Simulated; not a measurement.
# Zone-centre vibrations of BaO

BaO (space group P6₃/mmc, No. 194), a = 3.703 Å and c = 6.472 Å. The modes were computed with LDA by linear response (a plane-wave cutoff of 420 eV and 9 × 9 × 4 k-points), at the computed lattice constants. Each line is drawn with a width of 6 cm⁻¹, chosen for the plot; the lines are those of transverse modes, and the longitudinal ones of polar modes lie higher.

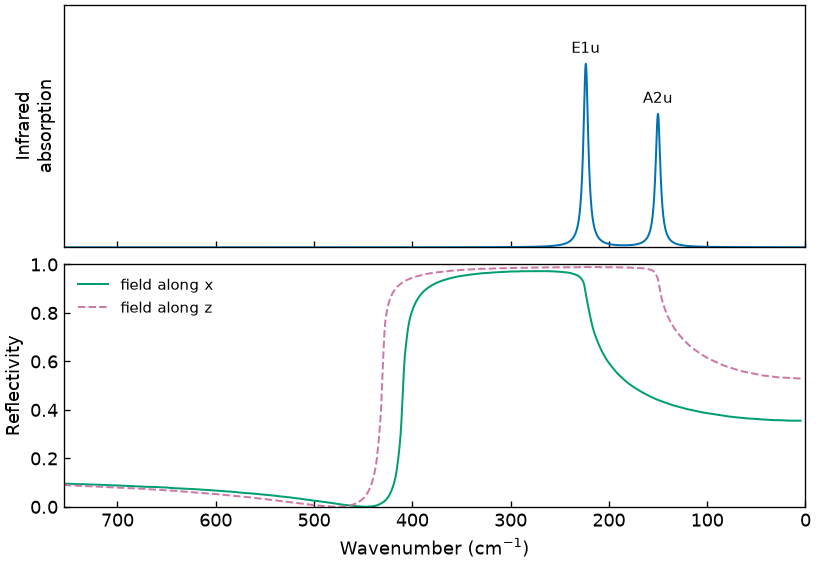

**At which wavenumber is the strongest infrared line?** 223.5 cm⁻¹.

**How many lines does the infrared spectrum show, counting those above 3 % of the strongest?** Two, although there are 9 optical modes at the zone centre.

```
frequency (cm⁻¹)  modes  infrared (strongest = 100)
            86.3      2                           0
           150.1      1                          73
           173.6      2                           0
           175.4      1                           0
           223.5      2                         100
           440.3      1                           0
```

With the field along x more than 80 % of the light is reflected from about 220 to 400 cm⁻¹: the reststrahlen band. The reflectivity treats each mode as an oscillator whose damping is assumed to be 2 % of its frequency.

BaO normally takes another structure (Fm3̄m).

Measured cost: 83 s on 2 threads of Arm Neoverse V2, shared host (DFPT phonons, LDA, BaO, 4 atoms, k-mesh 9×9×4, cutoff 420 eV).
